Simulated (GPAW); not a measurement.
# Li K-edge XANES of LiAg (Pm-3m)

Aim: the near-edge shape at the Li K edge of LiAg (Pm-3m), and what the core hole does to it.

Main program and level: GPAW 26.7.0; X-ray absorption from dipole matrix elements to empty bands, plane-wave PAW LDA.

## (1) The starting structure

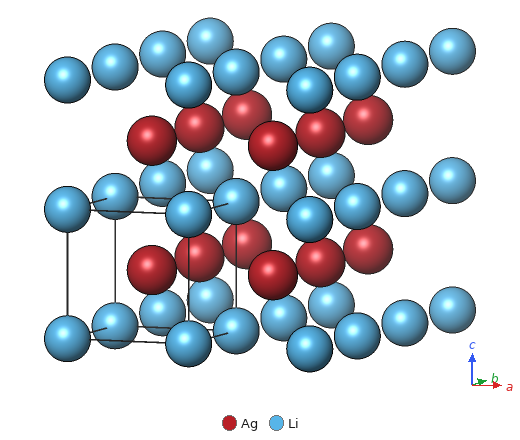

The cell as given, slightly off an axis (silver red, lithium blue). 2×3×2 cells are drawn. Some periodic images of atoms are drawn too.

As a file:

```xyz
2
Lattice="3.1680 0.0000 0.0000 0.0000 3.1680 0.0000 0.0000 0.0000 3.1680" Properties=species:S:1:pos:R:3 pbc="T T T"
Ag    1.5840    1.5840    1.5840
Li    0.0000    0.0000    0.0000
```

## (2) The field without a hole

The ground state comes first: it tells whether the system has a gap, which decides how the excited electron is treated.

scf.py

```python
import numpy as np
from ase import Atoms
from ase.parallel import parprint, paropen
from gpaw import GPAW, PW, FermiDirac, Mixer, MixerDif, setup_paths
from gpaw.test import gen
setup_paths.insert(0, '.')
gen('Li', name='nch1s', xcname='LDA', corehole=(1, 0, 0), write_xml=True)
from gpaw.mpi import world
world.barrier()

atoms = Atoms('AgLi',
    cell=[[3.168, 0, 0],
     [0, 3.168, 0],
     [0, 0, 3.168]],
    scaled_positions=[[0.5, 0.5, 0.5],
     [0, 0, 0]],
    pbc=True)
atoms.calc = calc = GPAW(legacy_gpaw=True, mode=PW(500), xc='LDA', setups={1: 'nch1s'},
    kpts={'size': (8, 8, 8), 'gamma': True}, occupations=FermiDirac(0.05),
    charge=0, mixer=Mixer(0.1, 5, 50), maxiter=150,
    convergence={'density': 0.0001}, txt='scf.txt')
energy = atoms.get_potential_energy() + calc.get_reference_energy()
ef = calc.get_fermi_level()
out = dict(energy=energy, fermi=ef, forces=atoms.get_forces().tolist())
parprint(f'all-electron energy {energy:.4f} eV, Fermi level {ef:.4f} eV')
ev = np.array([[calc.get_eigenvalues(k, s) for k in range(len(calc.get_ibz_k_points()))] for s in range(calc.get_number_of_spins())])
out['homo'], out['lumo'], out['counts'] = ev[ev < ef].max(), ev[ev > ef].min(), sorted(set((ev < ef).sum((0, 2)).tolist()))
out['filled'] = (ev[:, 0] < ef).sum(1).tolist()
import json
with paropen('out.json', 'w') as f:
    json.dump(out, f)
```

Launch:

```bash
OMP_NUM_THREADS=1 mpirun -n 4 gpaw python scf.py
```

Numbers of over 12 decimals in the logs are rounded to 6 here.

What it wrote:

```text
Input parameters:
  convergence: {density: 0.0001}
  kpts: {gamma: True,
         size: (8, 8, 8)}
  maxiter: 150
  mixer: {backend: pulay,
          beta: 0.1,
          method: separate,
          nmaxold: 5,
          weight: 50}
  mode: {ecut: 500.0,
         name: pw}
  occupations: {fixmagmom: False,
                name: fermi-dirac,
                width: 0.05}
  setups: {1: nch1s}

Initialize ...

[... PAW data sets ...]

Reference energy: -144664.141058  # eV

Spin-paired calculation

[... convergence settings ...]
Symmetries present (total): 48
  [... symmetry matrices ...]

512 k-points: 8 x 8 x 8 Monkhorst-Pack grid + [1/16,1/16,1/16]
35 k-points in the irreducible part of the Brillouin zone
       k-points in crystal coordinates                weights
   0:     0.00000000    0.00000000    0.00000000          1/512
   1:     0.12500000    0.00000000    0.00000000          6/512
   2:     0.12500000    0.12500000    0.00000000         12/512
   3:     0.12500000    0.12500000    0.12500000          8/512
   4:     0.25000000    0.00000000    0.00000000          6/512
   5:     0.25000000    0.12500000    0.00000000         24/512
   6:     0.25000000    0.12500000    0.12500000         24/512
   7:     0.25000000    0.25000000    0.00000000         12/512
   8:     0.25000000    0.25000000    0.12500000         24/512
   9:     0.25000000    0.25000000    0.25000000          8/512
          ...
  34:     0.50000000    0.50000000    0.50000000          1/512

Wave functions: Plane wave expansion
  Cutoff energy: 500.000 eV
  Number of coefficients (min, max): 784, 840
  Pulay-stress correction: 0.000000 eV/Ang^3 (de/decut=0.000000)
  Using FFTW library
  Wavefunction extrapolation:
    Improved wavefunction reuse through dual PAW basis

Occupation numbers: Fermi-Dirac:
  width: 0.0500  # eV

Eigensolver
   Davidson(niter=2)

Densities:
  Coarse grid: 18*18*18 grid
  Fine grid: 36*36*36 grid
  Total Charge: 0.000000

Density mixing:
  Method: separate
  Backend: pulay
  Linear mixing parameter: 0.1
  old densities: 5
  Width of damping distribution: 1.1
  Damping of long wavelength oscillations: 50

[... Hamiltonian set-up ...]
Number of atoms: 2
Number of atomic orbitals: 16
Number of bands in calculation: 15
Number of valence electrons: 18
Bands to converge: occupied

... initialized

Initializing position-dependent things.

Density initialized from atomic densities
Creating initial wave functions:
  15 bands from LCAO basis set

Positions:
   0 Ag     1.584000    1.584000    1.584000    ( 0.0000,  0.0000,  0.0000)
   1 Li     0.000000    0.000000    0.000000    ( 0.0000,  0.0000,  0.0000)

Unit cell:
           periodic     x           y           z      points  spacing
  1. axis:    yes    3.168000    0.000000    0.000000    18     0.1760
  2. axis:    yes    0.000000    3.168000    0.000000    18     0.1760
  3. axis:    yes    0.000000    0.000000    3.168000    18     0.1760

  Lengths:   3.168000   3.168000   3.168000
  Angles:   90.000000  90.000000  90.000000

Effective grid spacing dv^(1/3) = 0.1760

iter:   1    -7.282665
iter:   2    -6.756964   -1.98  -1.27
iter:   3    -6.401292   -2.08  -1.43
iter:   4    -6.388690   -3.52  -1.86
iter:   5    -6.373642   -3.18  -2.00
iter:   6    -6.373339   -4.46  -2.86
iter:   7    -6.373422c  -5.24  -3.04
iter:   8    -6.373239c  -5.32  -3.04
iter:   9    -6.373237c  -6.52  -4.01c
iter:  10    -6.373238c  -7.25  -4.37c
iter:  11    -6.373238c  -7.60c -4.75c

Converged after 11 iterations.

Dipole moment: (0.000000, 0.000000, 0.000000) |e|*Ang

Energy contributions relative to reference atoms: (reference = -144664.141058)

Kinetic:         -3.880525
Potential:       +2.455065
External:        +0.000000
XC:              -5.120313
Entropy (-ST):   -0.003135
Local:           +0.174102
SIC:             +0.000000
--------------------------
Free energy:     -6.374806
Extrapolated:    -6.373238

Showing only first 2 kpts
 Kpt  Band  Eigenvalues  Occupancy
  0     7      0.73211    2.00000
  0     8      0.73211    2.00000
  0     9     11.35161    0.00000
  0    10     11.35161    0.00000

  1     7      0.64728    2.00000
  1     8      0.73936    2.00000
  1     9      9.96747    0.00000
  1    10     11.70389    0.00000

Fermi level: 4.48689

No gap
No difference between direct/indirect transitions

Forces in eV/Ang:
  0 Ag    0.00000    0.00000    0.00000
  1 Li    0.00000    0.00000    0.00000
Scalar-relativistic atomic LDA calculation for Li (Lithium, Z=3)
Core hole in 1s state (1s occupation: 2.0)
300 radial gridpoints.
|------------------------------------------------|
|------------------------------------------------|
[... the atom generator's iteration count ...]

Energy contributions:
-------------------------
Kinetic:       +7.239206
XC:            -1.652020
Potential:    -12.922674
-------------------------
Total:         -7.335488

state      eigenvalue         ekin         rmax
-----------------------------------------------
1s^2.0 :    -1.878344     3.502985        0.365
2s^1.0 :    -0.105610     0.233235        3.124
2p^0.0 :    -0.041382     0.137004        3.898
-----------------------------------------------
(units: Bohr and Hartree)

Generating PAW setup
Kinetic energy of the core from tauc = 7.006868
Cutoffs:
rc(s)=2.000
rc(p)=2.000
rc(d)=2.000
rc(vbar)=1.800
rc(comp)=2.000
rc(nct)=2.000

Kinetic energy of the core states: 7.005971
Charge: 0.0
Core electrons: 2.0
Valence electrons: 1.0
Pseudo-core charge: 0.168869
Shape function alpha=2.500
Pseudo-electron charge 1.164086
state    eigenvalue         norm
--------------------------------
2s(1) :    -0.105610     0.995217
*s    :     0.894390
2p(0) :    -0.041382     0.995581
*p    :     0.958618
*d    :     0.000000
--------------------------------

Diagonalizing with gridspacing h=0.050

state   all-electron     PAW
-------------------------------
2s:      -0.105610    -0.105589
2p:      -0.041382    -0.041286
*d:                    0.026692
*f:                    0.061621
-------------------------------
all-electron energy -144670.5143 eV, Fermi level 4.4869 eV
```

Run time: 3.8 s. Hardware: 4 MPI ranks of Arm Neoverse V2, shared host; peak memory 0.16 GiB; 15 s of CPU time.

The mesh shows no gap, so the system is treated as a metal and the core electron is put at the Fermi level (neutral cell).

## (3) Spectrum without a core hole, Li atom 2

Without a hole the spectrum is the empty density of states of the right symmetry on the absorber, weighted by matrix elements. It needs only the small cell and serves as the baseline. The data set with a hole of occupation 0 only carries the core orbital.

The absorber has 8 Ag at 2.74 Å and 6 Li at 3.17 Å (cube and octahedron, as in bcc, site symmetry m-3m).

xas.py

```python
import numpy as np
from ase import Atoms
from ase.parallel import parprint, paropen
from gpaw import GPAW, PW, FermiDirac, Mixer, MixerDif, setup_paths
from gpaw.test import gen
setup_paths.insert(0, '.')
gen('Li', name='nch1s', xcname='LDA', corehole=(1, 0, 0), write_xml=True)
from gpaw.mpi import world
world.barrier()

atoms = Atoms('AgLi',
    cell=[[3.168, 0, 0],
     [0, 3.168, 0],
     [0, 0, 3.168]],
    scaled_positions=[[0.5, 0.5, 0.5],
     [0, 0, 0]],
    pbc=True)
atoms.calc = calc = GPAW(legacy_gpaw=True, mode=PW(500), xc='LDA', setups={1: 'nch1s'},
    kpts={'size': (11, 11, 11), 'gamma': True}, occupations=FermiDirac(0.1),
    charge=0, mixer=Mixer(0.1, 5, 50), maxiter=150,
    convergence={'density': 0.0001}, txt='scf.txt')
energy = atoms.get_potential_energy() + calc.get_reference_energy()
ef = calc.get_fermi_level()
out = dict(energy=energy, fermi=ef, forces=atoms.get_forces().tolist())
parprint(f'all-electron energy {energy:.4f} eV, Fermi level {ef:.4f} eV')
ev = np.array([[calc.get_eigenvalues(k, s) for k in range(len(calc.get_ibz_k_points()))] for s in range(calc.get_number_of_spins())])
out['homo'], out['lumo'], out['counts'] = ev[ev < ef].max(), ev[ev > ef].min(), sorted(set((ev < ef).sum((0, 2)).tolist()))
out['filled'] = (ev[:, 0] < ef).sum(1).tolist()

from ase.units import Ha
from gpaw.xas import dipole_matrix_elements
nb = int(calc.get_number_of_electrons() / 2) + 22
top = nb
nscf = calc.fixed_density(kpts={'size': (10, 10, 10), 'gamma': True},
    convergence={'eigenstates': 1.0}, txt='nscf.txt')
nscf.diagonalize_full_hamiltonian(nbands=nb)
cell = atoms.cell.array
ops = [cell.T @ U.T @ np.linalg.inv(cell.T) for U in nscf.wfs.kd.symmetry.op_scc]
E = np.arange(-25, 34, 0.1)
fwhm = np.interp(E, [4, 25], [0.9, 3.5])
Y, X, zero, highest = 0, 0, 1e9, 1e9
for spin in range(nscf.get_number_of_spins()):
    wfs = nscf.wfs
    A = dipole_matrix_elements(wfs.setups[1])
    eps = np.zeros((wfs.kd.nibzkpts, nb))
    d = np.zeros((3, A.shape[1], wfs.kd.nibzkpts, nb), complex)
    for kpt in wfs.kpt_u:
        if kpt.s == spin and 1 in kpt.P_ani:
            eps[kpt.k] = kpt.eps_n * Ha
            d[:, :, kpt.k] = (kpt.weight * wfs.nspins / 2) ** 0.5 * np.inner(A, kpt.P_ani[1])
    world.sum(eps)
    world.sum(d)
    T = np.einsum('amkn,bmkn->abkn', d, d.conj()).real
    T = sum(np.einsum('ai,ijkn,bj->abkn', R, T, R) for R in ops) / len(ops)
    empty = eps > ef
    zero, highest = min(zero, eps[empty].min()), min(highest, eps[:, top - 1].min())
    lines = [(eps, T, empty)] if spin == 0 else lines + [(eps, T, empty)]
for eps, T, empty in lines:
    f = np.einsum('aakn->akn', T).reshape(3, -1)
    x = eps.ravel() - zero
    w = np.interp(x, E, fwhm) / 2.35482
    g = np.exp(-0.5 * ((E[:, None] - x) / w) ** 2) / (w * (2 * np.pi) ** 0.5)
    Y = Y + (f * empty.ravel()) @ g.T
    X = X + (f * ~empty.ravel()) @ g.T
out.update(E=E.round(2).tolist(), xas=Y.tolist(), xes=X.tolist(), zero=zero, valid=highest - zero, nk=len(eps), nb=nb)
for i in range(0, len(E), 10):
    parprint(f'{E[i]:7.2f}', *(f'{v:10.3e}' for v in Y[:, i]))
import json
with paropen('out.json', 'w') as f:
    json.dump(out, f)
```

Launch:

```bash
OMP_NUM_THREADS=1 mpirun -n 4 gpaw python xas.py
```

What it wrote:

```text
Input parameters:
  convergence: {density: 0.0001}
  kpts: {gamma: True,
         size: (11, 11, 11)}
  maxiter: 150
  mixer: {backend: pulay,
          beta: 0.1,
          method: separate,
          nmaxold: 5,
          weight: 50}
  mode: {ecut: 500.0,
         name: pw}
  occupations: {fixmagmom: False,
                name: fermi-dirac,
                width: 0.1}
  setups: {1: nch1s}

Initialize ...

[...]
*p    :     0.958618
*d    :     0.000000
--------------------------------

Diagonalizing with gridspacing h=0.050

state   all-electron     PAW
-------------------------------
2s:      -0.105610    -0.105589
2p:      -0.041382    -0.041286
*d:                    0.026692
*f:                    0.061621
-------------------------------
all-electron energy -144670.4890 eV, Fermi level 4.5839 eV
[...]
32.00  1.865e-03  1.865e-03  1.865e-03
  33.00  1.649e-03  1.649e-03  1.649e-03
[key lines of the parts left out:]
Converged after 11 iterations.
Dipole moment: (0.000000, 0.000000, 0.000000) |e|*Ang
Free energy:     -6.357927
Fermi level: 4.58389
```

Run time: 21 s. Hardware: 4 MPI ranks; peak memory 0.25 GiB; 83 s of CPU time.

The Li K spectrum, Li atom 2, no core hole (energy from the lowest empty level; intensity scaled to a mean of 1 over the first 20 eV):

| E (eV) | intensity |
| --- | --- |
| -2.0 | 0.00 |
| -0.5 | 0.07 |
| 1.0 | 0.57 |
| 2.5 | 0.50 |
| 4.0 | 0.41 |
| 5.5 | 0.55 |
| 7.0 | 1.39 |
| 8.5 | 1.20 |
| 10.0 | 1.41 |
| 11.5 | 1.77 |
| 13.0 | 1.30 |
| 14.5 | 1.37 |
| 16.0 | 1.21 |
| 17.5 | 0.91 |
| 19.0 | 0.78 |
| 20.5 | 0.69 |
| 22.0 | 0.69 |
| 23.5 | 0.74 |
| 25.0 | 0.83 |
| 26.5 | 0.90 |
| 28.0 | 0.81 |
| 29.5 | 0.70 |
| 31.0 | 0.58 |

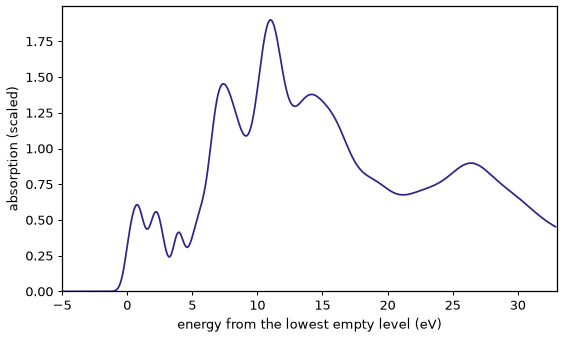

The Li K edge, Li atom 2, no core hole: main maxima at 7.4, 11.0 and 14.2 eV.

Main maxima below 24 eV (height): 0.8 eV (0.61), 2.2 eV (0.56), 4.0 eV (0.41), 7.4 eV (1.45), 11.0 eV (1.90) and 14.2 eV (1.38). A K edge sees empty p states on the absorber.

The same matrix elements for filled bands give the Li K emission of Li atom 2 (ground-state approximation; energy from the lowest empty level, largest value 1):

| E (eV) | emission |
| --- | --- |
| -24.0 | 0.00 |
| -22.5 | 0.00 |
| -21.0 | 0.00 |
| -19.5 | 0.00 |
| -18.0 | 0.00 |
| -16.5 | 0.00 |
| -15.0 | 0.00 |
| -13.5 | 0.00 |
| -12.0 | 0.00 |
| -10.5 | 0.00 |
| -9.0 | 0.00 |
| -7.5 | 0.00 |
| -6.0 | 0.13 |
| -4.5 | 0.78 |
| -3.0 | 0.29 |
| -1.5 | 0.60 |
| 0.0 | 0.31 |
| 1.5 | 0.00 |
| 3.0 | 0.00 |

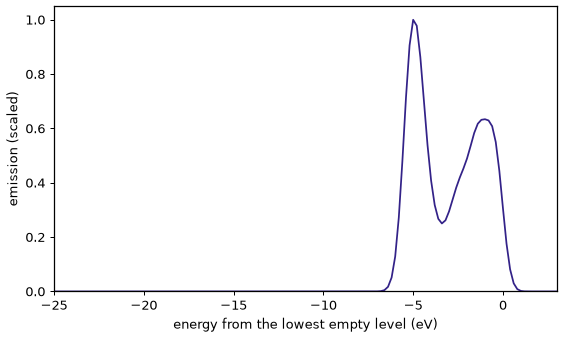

X-ray emission from the filled bands.

Emission maxima: -5.0 eV (1.00) and -1.0 eV (0.63).

## (4) Supercell without a hole, the energy reference

The photon energy needs a difference of total energies, so the cell and mesh of the coming hole run are first run without a hole.

scf.py: that of step 2 with these lines changed.

```diff
@@ -10,11 +10,27 @@
 
-atoms = Atoms('AgLi',
-    cell=[[3.168, 0, 0],
-     [0, 3.168, 0],
-     [0, 0, 3.168]],
-    scaled_positions=[[0.5, 0.5, 0.5],
-     [0, 0, 0]],
+atoms = Atoms('Ag9Li9',
+    cell=[[0, -6.336, 3.168],
+     [3.168, 0, 6.336],
+     [-6.336, 3.168, 0]],
+    scaled_positions=[[0.72222222, 0.38888889, 0.94444444],
+     [0.83333333, 0.83333333, 0.16666667],
+     [0.05555556, 0.72222222, 0.61111111],
+     [0.27777778, 0.61111111, 0.05555556],
+     [0.94444444, 0.27777778, 0.38888889],
+     [0.5, 0.5, 0.5],
+     [0.16666667, 0.16666667, 0.83333333],
+     [0.38888889, 0.05555556, 0.27777778],
+     [0.61111111, 0.94444444, 0.72222222],
+     [0, 0, 0],
+     [0.11111111, 0.44444444, 0.22222222],
+     [0.33333333, 0.33333333, 0.66666667],
+     [0.55555556, 0.22222222, 0.11111111],
+     [0.22222222, 0.88888889, 0.44444444],
+     [0.77777778, 0.11111111, 0.55555556],
+     [0.44444444, 0.77777778, 0.88888889],
+     [0.66666667, 0.66666667, 0.33333333],
+     [0.88888889, 0.55555556, 0.77777778]],
     pbc=True)
-atoms.calc = calc = GPAW(legacy_gpaw=True, mode=PW(500), xc='LDA', setups={1: 'nch1s'},
-    kpts={'size': (8, 8, 8), 'gamma': True}, occupations=FermiDirac(0.05),
+atoms.calc = calc = GPAW(legacy_gpaw=True, mode=PW(500), xc='LDA', setups={9: 'nch1s'},
+    kpts={'size': (4, 4, 4), 'gamma': True}, occupations=FermiDirac(0.1),
     charge=0, mixer=Mixer(0.1, 5, 50), maxiter=150,
```

Launch:

```bash
OMP_NUM_THREADS=1 mpirun -n 4 gpaw python scf.py
```

What it wrote:

```text
Input parameters:
  convergence: {density: 0.0001}
  kpts: {gamma: True,
         size: (4, 4, 4)}
  maxiter: 150
  mixer: {backend: pulay,
          beta: 0.1,
          method: separate,
          nmaxold: 5,
          weight: 50}
  mode: {ecut: 500.0,
         name: pw}
  occupations: {fixmagmom: False,
                name: fermi-dirac,
                width: 0.1}
  setups: {9: nch1s}

Initialize ...

[...]
2s(1) :    -0.105610     0.995217
*s    :     0.894390
2p(0) :    -0.041382     0.995581
*p    :     0.958618
*d    :     0.000000
--------------------------------

Diagonalizing with gridspacing h=0.050

state   all-electron     PAW
-------------------------------
2s:      -0.105610    -0.105589
2p:      -0.041382    -0.041286
*d:                    0.026692
*f:                    0.061621
-------------------------------
all-electron energy -1302034.2053 eV, Fermi level 4.6367 eV
[key lines of the parts left out:]
Converged after 13 iterations.
Dipole moment: (-0.000000, 0.000000, -0.000000) |e|*Ang
Free energy:    -57.030383
Fermi level: 4.63669
```

It took 78 s on 4 MPI ranks; peak memory 0.43 GiB.

Reference energy: -1302034.205 eV with the cores included.

[end of part 1 of 2]

[Banner, clock and machine lines of the logs are left out without a mark of their own.]

[Logs are printed without paths, hosts, clocks, repeated set-up lines and the standing remarks that a program may print on its own settings, such as how far it seeks lower states.]

[Hosts, paths, dates, database ids (printed as entryN), source tags and the programs' standing remarks are cut or masked in the printed files.]

[Lists of maxima count a maximum above −3 eV only where it reaches 4 % of the highest in the window and stands out from its surroundings by 2 % of it (1.5 % where it reaches 55 %); shoulders and weaker maxima are passed over, and of the rest the first, up to two pre-edge ones and the few strongest are named.]
